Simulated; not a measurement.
# BeSe: vibrational heat capacity

BeSe in the cubic space group F4̄3m, a = 5.081 Å. The phonons behind the curve were computed with LDA from force constants that density-functional perturbation theory gave on 4 × 4 × 4 wavevectors (a plane-wave cutoff of 420 eV and 12 × 12 × 12 k-points), at the computed lattice constants.

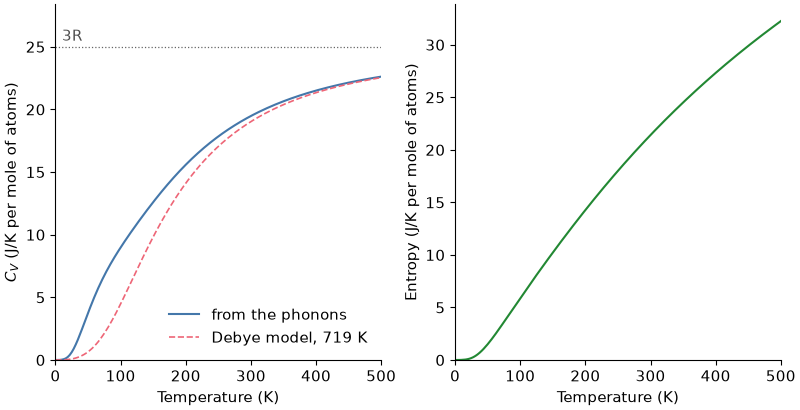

At 300 K the heat capacity is 19.5 J/K per mole of atoms, 78 % of the classical 3R = 24.9. It passes half of the classical value at 148 K. The highest phonon frequency is 622 cm⁻¹, which corresponds to 895 K: far below that temperature the stiffest modes are hardly excited. The dashed line is a Debye model with 719 K, taken from the second moment of the spectrum. It departs most near 84 K, where it is 4.7 J/K lower than the sum over the computed modes. The vibrational entropy at 300 K is 21.4 J/K per mole of atoms. The calculation is harmonic and at constant volume, so a measured heat capacity at constant pressure lies somewhat higher at high temperature.

The run (DFPT phonons, LDA, BeSe, 2 atoms, k-mesh 12×12×12, cutoff 420 eV, q-mesh 4×4×4) took 2.5 min on 4 threads of Arm Neoverse V2, shared host.
